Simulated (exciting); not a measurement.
```
CELL_PARAMETERS angstrom
3.30256 0.00000 0.00000
0.00000 3.30256 0.00000
0.00000 0.00000 3.30256
ATOMIC_POSITIONS crystal
Ta 0.00000 0.00000 0.00000
Ta 0.50000 0.50000 0.50000
```

Space group Im-3m.

All numbers below come from Kohn-Sham DFT of a periodic cell, PBE, all-electron LAPW+lo, shipped species files in exciting.

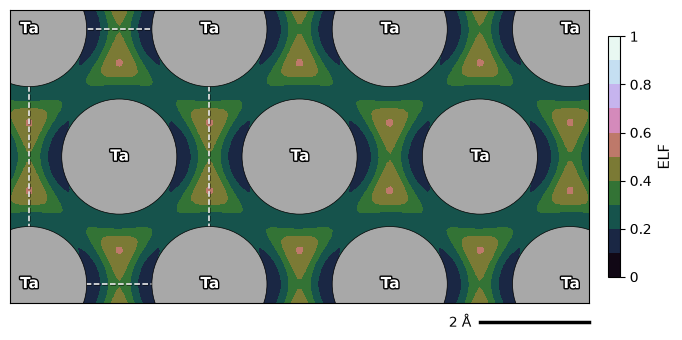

Ta. Electron localisation function on the (101̄) plane of the conventional cell. Grey discs cover the atomic cores.

The calculation treats all electrons.

> What do the fields say about this system?

Atoms in the plane: Ta. Ta–Ta (2.86 Å): the ELF is about 0.30 at the midpoint (no localised pair shows between them).

The PBE single point behind this took 47 s on one thread of Arm Neoverse V1. Command: `OMP_NUM_THREADS=1 exciting_smp`. The host was shared with other jobs.
